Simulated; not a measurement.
# Charge states of In_Si in SiC

In on a Si site (In_Si) in SiC (P6₃mc), in a supercell of 108 atoms. The total energies were computed with r²SCAN. Formation energies are given with chemical potentials of the pure elements. For Si that is the Si-rich limit. Other conditions shift all charge states alike, by an amount that depends on the compounds of In too. The solid line is the lowest formation energy, dotted lines continue each charge state, and the slope is the charge.

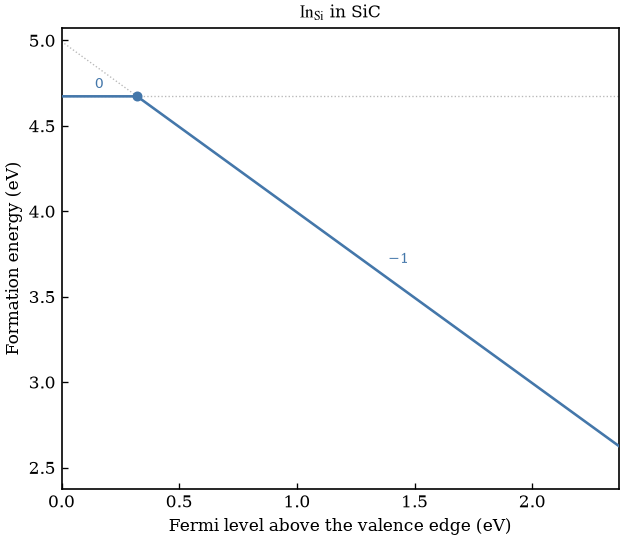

From the valence edge to the conduction edge the lowest charge state goes 0 → −1. The transition level is ε(0/−1) = 0.32 eV, counted from the valence edge.

Charge states from +1 to −1 were run. In charge state +1 carriers would sit in a band of the host, so it is left out. The corrections for finite cell size reach 0.02 eV. The gap is 2.37 eV in r²SCAN, as a rule still less than the measured one. In is taken from the pure element. If one of its compounds is more stable under these conditions, the defect costs more, by the same amount in every charge state.

Wall times in the study that this comes from, which may hold more runs than are used here, all on 4 threads of Arm Neoverse V1, shared host:

| run | level | formula | atoms | charge | k-mesh | cutoff | runs | wall time |
| --- | --- | --- | --- | --- | --- | --- | --- | --- |
| relaxation of atoms | r2SCAN | InSi53C54 | 108 | -1 | 1×1×1 | 500 eV | 1 | 3 min |
| relaxation of atoms | r2SCAN, spin-polarised | InSi53C54 | 108 | 0 | 1×1×1 | 500 eV | 1 | 9 min |
| relaxation of atoms | r2SCAN | InSi53C54 | 108 | +1 | 1×1×1 | 500 eV | 1 | 4.9 min |
| relaxation of atoms | r2SCAN, spin-polarised | InSi53C54 | 108 | +1 | 1×1×1 | 500 eV | 1 | 9.5 min |
| relaxation of atoms and bands | r2SCAN | SiC | 12 | 0 | 3×3×1 | 500 eV | 1 | 69 s |
| SCF, from a saved state | r2SCAN | InSi53C54 | 108 | -1 | 2×2×2 | 500 eV | 1 | 3.8 min |
| SCF, from a saved state | r2SCAN, spin-polarised | InSi53C54 | 108 | 0 | 2×2×2 | 500 eV | 3 | 10 to 12 min each |
| SCF and fields at the nuclei, from a saved state | r2SCAN, spin-polarised | InSi53C54 | 108 | 0 | 2×2×2 | 500 eV | 1 | 11 min |
| SCF, from a saved state | r2SCAN | InSi53C54 | 108 | +1 | 2×2×2 | 500 eV | 1 | 4.9 min |
| SCF and fields at the nuclei, from a saved state | r2SCAN, spin-polarised | InSi53C54 | 108 | +1 | 2×2×2 | 500 eV | 1 | 12 min |
| SCF and bands | r2SCAN | SiC | 12 | 0 | 6×6×2 | 500 eV | 1 | 79 s |
| place-levels (post-processing) | r2SCAN | InSi53C54 | 108 | 0 | – | – | 1 | 0.72 s |

Each time is that of one step. Some steps read the files of earlier runs, which need not all be listed here.
